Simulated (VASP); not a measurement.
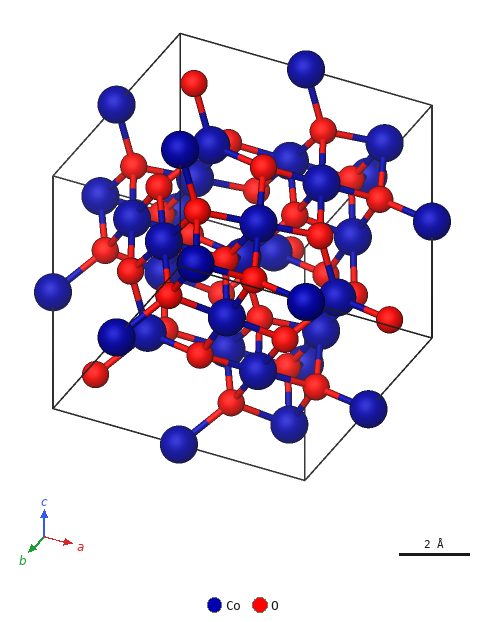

**Figure 1.** The structure (ball-and-stick view of the cell 4 times as large as that of the calculation, set on its symmetry axes, seen at an oblique angle). An atom can appear more than once, as a periodic image. Near neighbours in the periodic cell (some may lie outside the picture): Co has 4 O at 1.94 Å; Co has 6 O at 1.93 Å; O has 4 Co at 1.93 to 1.94 Å.

## Single-point calculation, with input and output: Co₃O₄ (part 1 of 4)

Co₃O₄ (Fd-3m, 14 atoms in the cell), computed with Kohn-Sham DFT of a periodic cell, PBEsol, DFT+U, VASP PAW PBE potentials, recommended, spin-polarised (VASP 6.6.1).

The structure derives from an entry of the Crystallography Open Database. It belongs to a series of runs on one base structure; here: default SCF settings.

OSZICAR:
```
N       E                     dE             d eps       ncg     rms          rms(c)
DAV:   1     0.122841586868E+04    0.12284E+04   -0.46725E+04  1088   0.187E+03
DAV:   2     0.122368456326E+03   -0.11060E+04   -0.10113E+04  1124   0.475E+02
DAV:   3    -0.961156851903E+02   -0.21848E+03   -0.19824E+03  1208   0.223E+02
DAV:   4    -0.111828350172E+03   -0.15713E+02   -0.15437E+02  1224   0.620E+01
DAV:   5    -0.112212994575E+03   -0.38464E+00   -0.38342E+00  1264   0.979E+00    0.639E+01
DAV:   6    -0.105007794177E+03    0.72052E+01   -0.18206E+02  1524   0.168E+02    0.870E+01
DAV:   7    -0.985466900524E+02    0.64611E+01   -0.10801E+02  1392   0.150E+02    0.655E+01
DAV:   8    -0.886621509891E+02    0.98845E+01   -0.37566E+01  1532   0.100E+02    0.392E+01
DAV:   9    -0.888333905068E+02   -0.17124E+00   -0.35756E+01  1560   0.731E+01    0.373E+01
DAV:  10    -0.860745758769E+02    0.27588E+01   -0.47669E+00  1480   0.306E+01    0.199E+01
DAV:  11    -0.863027463007E+02   -0.22817E+00   -0.23808E+00  1472   0.150E+01    0.507E+00
DAV:  12    -0.872988660415E+02   -0.99612E+00   -0.48741E+00  1532   0.803E+00    0.669E+00
DAV:  13    -0.871780407092E+02    0.12083E+00   -0.18981E-01  1204   0.339E+00    0.702E+00
DAV:  14    -0.873469994626E+02   -0.16896E+00   -0.26862E-02  1456   0.273E+00    0.690E+00
DAV:  15    -0.874277076426E+02   -0.80708E-01   -0.10813E-02  1604   0.985E-01    0.717E+00
DAV:  16    -0.874717586380E+02   -0.44051E-01   -0.56311E-03  1448   0.114E+00    0.649E+00
DAV:  17    -0.879653573553E+02   -0.49360E+00   -0.15805E-01  1560   0.627E+00    0.367E+00
DAV:  18    -0.881480132996E+02   -0.18266E+00   -0.10489E-01  1448   0.359E+00    0.220E+00
DAV:  19    -0.882185633042E+02   -0.70550E-01   -0.46167E-02  1488   0.251E+00    0.174E+00
DAV:  20    -0.882387533368E+02   -0.20190E-01   -0.29166E-02  1484   0.162E+00    0.938E-01
DAV:  21    -0.882454091866E+02   -0.66558E-02   -0.17101E-02  1524   0.104E+00    0.328E-01
DAV:  22    -0.882454851011E+02   -0.75914E-04   -0.32801E-03  1200   0.514E-01    0.426E-01
DAV:  23    -0.882451307950E+02    0.35431E-03   -0.11652E-03  1588   0.517E-01    0.254E-01
DAV:  24    -0.882449843250E+02    0.14647E-03   -0.33759E-04  1392   0.315E-01    0.176E-01
DAV:  25    -0.882448689091E+02    0.11542E-03   -0.25078E-04  1600   0.187E-01    0.875E-02
DAV:  26    -0.882448788379E+02   -0.99288E-05   -0.65186E-05  1456   0.844E-02    0.701E-02
DAV:  27    -0.882448480994E+02    0.30739E-04   -0.15918E-05  1532   0.102E-01    0.463E-02
DAV:  28    -0.882448296048E+02    0.18495E-04   -0.20623E-05  1604   0.882E-02    0.251E-02
DAV:  29    -0.882448276192E+02    0.19857E-05   -0.15395E-05  1472   0.416E-02    0.135E-02
DAV:  30    -0.882448264095E+02    0.12097E-05   -0.18671E-06   872   0.285E-02    0.991E-03
DAV:  31    -0.882448268579E+02   -0.44844E-06   -0.29947E-06   876   0.143E-02
   1 F= -.88244827E+02 E0= -.88193010E+02  d E =-.103635E+00  mag=    13.9073
```

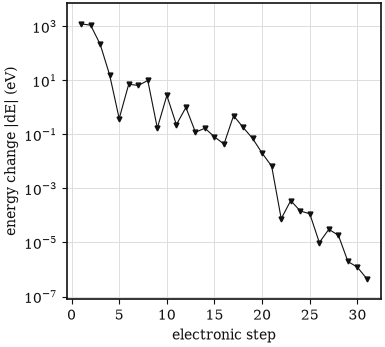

**Figure 2.** Convergence of the self-consistent field: energy change |dE| against the electronic step. It takes 31 electronic steps. The density is held fixed in the first few steps, and dE rises again when its update begins.

Parts of OUTCAR:
```
PREC = Accurate
   ENCUT = 520
   EDIFF = 1E-6
   ISMEAR = 0
   LREAL = False
   LASPH = True
   NELM = 150
   ISIF = 2
   ISPIN = 2
   LORBIT = 11
   GGA = PS

 ion  position               nearest neighbor table
   1  0.750  0.750  0.750-   9 1.94  11 1.94  13 1.94   7 1.94
   2  0.500  0.500  0.500-   8 1.94  10 1.94  14 1.94  12 1.94
   3  0.125  0.125  0.125-   8 1.93  10 1.93  11 1.93  13 1.93   9 1.93  14 1.93   4 2.87   5 2.87
                             6 2.87   5 2.87   6 2.87   4 2.87
   4  0.625  0.125  0.125-   7 1.93  12 1.93  10 1.93   9 1.93  13 1.93  14 1.93   3 2.87   5 2.87
                             6 2.87   3 2.87   5 2.87   6 2.87
   5  0.125  0.125  0.625-   7 1.93  12 1.93  10 1.93  11 1.93   8 1.93  13 1.93   3 2.87   3 2.87
                             4 2.87   6 2.87   6 2.87   4 2.87
   6  0.125  0.625  0.125-   7 1.93  12 1.93   9 1.93  11 1.93   8 1.93  14 1.93   3 2.87   5 2.87
                             3 2.87   4 2.87   5 2.87   4 2.87
   7  0.888  0.888  0.888-   4 1.93   5 1.93   6 1.93   1 1.94
   8  0.914  0.362  0.362-   3 1.93   5 1.93   6 1.93   2 1.94
   9  0.888  0.888  0.336-   3 1.93   4 1.93   6 1.93   1 1.94
  10  0.362  0.914  0.362-   3 1.93   4 1.93   5 1.93   2 1.94
  11  0.336  0.888  0.888-   3 1.93   5 1.93   6 1.93   1 1.94
  12  0.362  0.362  0.362-   4 1.93   5 1.93   6 1.93   2 1.94
  13  0.888  0.336  0.888-   3 1.93   4 1.93   5 1.93   1 1.94
  14  0.362  0.362  0.914-   3 1.93   4 1.93   6 1.93   2 1.94

  LATTYP: Found a face centered cubic cell.
 ALAT       =     8.1099000000

  Lattice vectors:

 A1 = (   0.0000000000,   4.0549500000,   4.0549500000)
 A2 = (   4.0549500000,   0.0000000000,   4.0549500000)
 A3 = (   4.0549500000,   4.0549500000,   0.0000000000)

Analysis of symmetry for initial positions (statically):
=====================================================================
 Subroutine PRICEL returns:
 Original cell was already a primitive cell.

 Routine SETGRP: Setting up the symmetry group for a
 face centered cubic supercell.

 Subroutine GETGRP returns: Found 48 space group operations
 (whereof 24 operations were pure point group operations)
 out of a pool of 48 trial point group operations.

The static configuration has the point symmetry T_d .
 The point group associated with its full space group is O_h .

Analysis of symmetry for dynamics (positions and initial velocities):
=====================================================================
 Subroutine PRICEL returns:
 Original cell was already a primitive cell.

 Routine SETGRP: Setting up the symmetry group for a
 face centered cubic supercell.

 Subroutine GETGRP returns: Found 48 space group operations
 (whereof 24 operations were pure point group operations)
 out of a pool of 48 trial point group operations.

The dynamic configuration has the point symmetry T_d .
 The point group associated with its full space group is O_h .

Analysis of structural, dynamic, and magnetic symmetry:
=====================================================================
 Subroutine PRICEL returns:
 Original cell was already a primitive cell.

 Routine SETGRP: Setting up the symmetry group for a
 face centered cubic supercell.

 Subroutine GETGRP returns: Found 48 space group operations
 (whereof 24 operations were pure point group operations)
 out of a pool of 48 trial point group operations.

The overall configuration has the point symmetry T_d .
 The point group associated with its full space group is O_h .

 Subroutine INISYM returns: Found 48 space group operations
 (whereof 24 operations are pure point group operations),
 and found     1 'primitive' translations

----------------------------------------------------------------------------------------

                                     Primitive cell

  volume of cell :     133.3480

  direct lattice vectors                    reciprocal lattice vectors
     0.000000000  4.054950000  4.054950000    -0.123306083  0.123306083  0.123306083
     4.054950000  0.000000000  4.054950000     0.123306083 -0.123306083  0.123306083
     4.054950000  4.054950000  0.000000000     0.123306083  0.123306083 -0.123306083

  length of vectors
     5.734565285  5.734565285  5.734565285     0.213572400  0.213572400  0.213572400

  position of ions in fractional coordinates (direct lattice)
     0.750000000  0.750000000  0.750000000
     0.500000000  0.500000000  0.500000000
     0.125000000  0.125000000  0.125000000
     0.625000000  0.125000000  0.125000000
     0.125000000  0.125000000  0.625000000
     0.125000000  0.625000000  0.125000000
     0.887900000  0.887900000  0.887900000
     0.913700000  0.362100000  0.362100000
     0.887900000  0.887900000  0.336300000
     0.362100000  0.913700000  0.362100000
     0.336300000  0.887900000  0.887900000
     0.362100000  0.362100000  0.362100000
     0.887900000  0.336300000  0.887900000
     0.362100000  0.362100000  0.913700000

  ion indices of the primitive-cell ions
   primitive index   ion index
                 1           1
                 2           2
                 3           3
                 4           4
                 5           5
                 6           6
                 7           7
                 8           8
                 9           9
                10          10
                11          11
                12          12
                13          13
                14          14

----------------------------------------------------------------------------------------

 KPOINTS: regular mesh

Automatic generation of k-mesh.
 Grid dimensions read from file:
 generate k-points for:    3    3    3

 Generating k-lattice:

  Cartesian coordinates                     Fractional coordinates (reciprocal lattice)
    -0.041102028  0.041102028  0.041102028     0.333333333  0.000000000  0.000000000
     0.041102028 -0.041102028  0.041102028     0.000000000  0.333333333  0.000000000
     0.041102028  0.041102028 -0.041102028     0.000000000  0.000000000  0.333333333

  Length of vectors
     0.071190800  0.071190800  0.071190800

  Shift w.r.t. Gamma in fractional coordinates (k-lattice)
     0.000000000  0.000000000  0.000000000

 Subroutine IBZKPT returns following result:
 ===========================================

 Found      4 irreducible k-points:

 Following reciprocal coordinates:
            Coordinates               Weight
  0.000000  0.000000  0.000000      1.000000
  0.333333  0.000000  0.000000      8.000000
  0.333333  0.333333  0.000000      6.000000
 -0.333333  0.333333  0.000000     12.000000
   k-points           NKPTS =      4   k-points in BZ     NKDIM =      4   number of bands    NBANDS=     68
   number of dos      NEDOS =    301   number of ions     NIONS =     14
   total plane-waves  NPLWV = 110592
   dimension x,y,z NGX =    48 NGY =   48 NGZ =   48
   dimension x,y,z NGXF=    96 NGYF=   96 NGZF=   96
   ions per type =               6   8
   NGX,Y,Z   is equivalent  to a cutoff of  13.92, 13.92, 13.92 a.u.
   NGXF,Y,Z  is equivalent  to a cutoff of  27.83, 27.83, 27.83 a.u.
 SYSTEM =  unknown system
   PREC   = accura    normal or accurate (medium, high low for compatibility)
   ISTART =      0    job   : 0-new  1-cont  2-samecut
   ICHARG =      2    charge: 1-file 2-atom 10-const
   ISPIN  =      2    spin polarized calculation?
   LNONCOLLINEAR =      F non collinear calculations
   LSORBIT =      F    spin-orbit coupling
   LASPH  =      T    aspherical Exc in radial PAW
   ENCUT  =  520.0 eV  38.22 Ry    6.18 a.u.  10.66 10.66 10.66*2*pi/ulx,y,z
   NELM   =    150;   NELMIN=  2; NELMDL= -5     # of ELM steps
   EDIFF  = 0.1E-05   stopping-criterion for ELM
   LREAL  =      F    real-space projection
   EDIFFG = 0.1E-04   stopping-criterion for IOM
   NSW    =      0    number of steps for IOM
   IBRION =     -1    ionic relax: 0-MD 1-quasi-New 2-CG
   NFREE  =      0    steps in history (QN), initial steepest desc. (CG)
   ISIF   =      2    stress and relaxation
   ISYM   =      2    0-nonsym 1-usesym 2-fastsym
   POTIM  = 0.5000    time-step for ionic-motion
   TEBEG  =    0.0;   TEEND  =   0.0 temperature during run
   PSTRESS=    0.0 pullay stress
   NELECT =     102.0000    total number of electrons
   NUPDOWN=      -1.0000    fix difference up-down
   EMIN   =  10.00;   EMAX   =-10.00  energy-range for DOS
   EFERMI =   0.00;   METHOD = LEGACY
   ISMEAR =     0;   SIGMA  =   0.10  broadening in eV -4-tet -1-fermi 0-gaus
   EFERMI_NEDOS =   21; number of points for ismear=-14 and -15
   IALGO  =     38    algorithm
   IMIX   =      4    mixing-type and parameters
     AMIX     =   0.40;   BMIX     =  1.00
     AMIX_MAG =   1.60;   BMIX_MAG =  1.00
  volume/ion in A,a.u.               =       9.52        64.28
  Fermi-wavevector in a.u.,A,eV,Ry     =   1.497199  2.829295 30.498866  2.241603
  Thomas-Fermi vector in A             =   2.609117
   LORBIT       =     11    0 simple, 1 ext, 2 COOP (PROOUT), +10 PAW based schemes
 LDA+U is selected, type is set to LDAUTYPE =  2
   angular momentum for each species LDAUL =     2   -1
   U (eV)           for each species LDAUU =   3.1  0.0
   J (eV)           for each species LDAUJ =   0.0  0.0
   GGA     = PS    functional components
   LHFCALC =     F    Hartree Fock is set to
   AEXX    =    0.0000 exact exchange contribution
   IVDW    =     0    specifies the selected vdW correction
   LEPSILON=     F    determine dielectric tensor
   LRPA    =     F    only Hartree local field effects (RPA)
 spin polarized calculation
 Gauss-broadening in eV      SIGMA  =   0.10
  energy-cutoff  :      520.00
  volume of cell :      133.35
 maximum number of plane-waves:      3647
 NGX is ok and might be reduce to    42
   NGX = 21   NGY = 21   NGZ = 21

atom =   1  type =  1  l = 2

 onsite density matrix

spin component  1

  0.9759 -0.0000  0.0000 -0.0000  0.0000
 -0.0000  0.9759  0.0000 -0.0000  0.0000
  0.0000  0.0000  0.9578 -0.0000  0.0000
 -0.0000 -0.0000 -0.0000  0.9759  0.0000
  0.0000  0.0000  0.0000  0.0000  0.9578

spin component  2

  0.1478 -0.0000  0.0000  0.0000 -0.0000
 -0.0000  0.1478 -0.0000 -0.0000 -0.0000
  0.0000 -0.0000  0.9424  0.0000  0.0000
  0.0000 -0.0000  0.0000  0.1478 -0.0000
 -0.0000 -0.0000  0.0000 -0.0000  0.9424

 occupancies and eigenvectors

  o =  0.1478  v =  0.0000  0.0000  0.0000  0.0000  0.0000  0.0000  0.0624 -0.0000  0.9981  0.0000      0.0000  0.0000  0.0000  0.0000  0.0000  0.0000  0.0000  0.0000  0.0000  0.0000
  o =  0.1478  v =  0.0000  0.0000  0.0000  0.0000  0.0000  1.0000  0.0000  0.0000  0.0000  0.0000      0.0000  0.0000  0.0000  0.0000  0.0000  0.0000  0.0000  0.0000  0.0000  0.0000
  o =  0.1478  v =  0.0000  0.0000  0.0000  0.0000  0.0000  0.0000 -0.9981 -0.0000  0.0624 -0.0000      0.0000  0.0000  0.0000  0.0000  0.0000  0.0000  0.0000  0.0000  0.0000  0.0000
  o =  0.9424  v =  0.0000  0.0000  0.0000  0.0000  0.0000  0.0000 -0.0000 -0.6991  0.0000  0.7150      0.0000  0.0000  0.0000  0.0000  0.0000  0.0000  0.0000  0.0000  0.0000  0.0000
  o =  0.9424  v =  0.0000  0.0000  0.0000  0.0000  0.0000  0.0000  0.0000  0.7150 -0.0000  0.6991      0.0000  0.0000  0.0000  0.0000  0.0000  0.0000  0.0000  0.0000  0.0000  0.0000
  o =  0.9578  v =  0.0000 -0.0000 -0.1625 -0.0000  0.9867  0.0000  0.0000  0.0000  0.0000  0.0000      0.0000  0.0000  0.0000  0.0000  0.0000  0.0000  0.0000  0.0000  0.0000  0.0000
  o =  0.9578  v =  0.0000 -0.0000 -0.9867  0.0000 -0.1625  0.0000  0.0000  0.0000  0.0000  0.0000      0.0000  0.0000  0.0000  0.0000  0.0000  0.0000  0.0000  0.0000  0.0000  0.0000
  o =  0.9759  v =  0.0000 -0.0588 -0.0000 -0.9983 -0.0000  0.0000  0.0000  0.0000  0.0000  0.0000      0.0000  0.0000  0.0000  0.0000  0.0000  0.0000  0.0000  0.0000  0.0000  0.0000
  o =  0.9759  v =  1.0000  0.0000  0.0000  0.0000  0.0000  0.0000  0.0000  0.0000  0.0000  0.0000      0.0000  0.0000  0.0000  0.0000  0.0000  0.0000  0.0000  0.0000  0.0000  0.0000
  o =  0.9759  v =  0.0000  0.9983 -0.0000 -0.0588 -0.0000  0.0000  0.0000  0.0000  0.0000  0.0000      0.0000  0.0000  0.0000  0.0000  0.0000  0.0000  0.0000  0.0000  0.0000  0.0000

atom =   2  type =  1  l = 2

 onsite density matrix

spin component  1

  0.9759 -0.0000  0.0000 -0.0000  0.0000
 -0.0000  0.9759 -0.0000 -0.0000  0.0000
  0.0000 -0.0000  0.9578 -0.0000 -0.0000
 -0.0000 -0.0000 -0.0000  0.9759  0.0000
  0.0000  0.0000 -0.0000  0.0000  0.9578

spin component  2

  0.1478 -0.0000  0.0000 -0.0000 -0.0000
 -0.0000  0.1478  0.0000 -0.0000 -0.0000
  0.0000  0.0000  0.9424  0.0000  0.0000
 -0.0000 -0.0000  0.0000  0.1478 -0.0000
 -0.0000 -0.0000  0.0000 -0.0000  0.9424

 occupancies and eigenvectors
```

Timing: the PBEsol+U single point behind this (14 atoms in its input) needed 4.1 min of wall time on one MPI rank of Intel Xeon Platinum 8488C (Sapphire Rapids). The command was `mpirun -np 1 vasp_std > vasp.out`. The host was shared, so the time is rough.
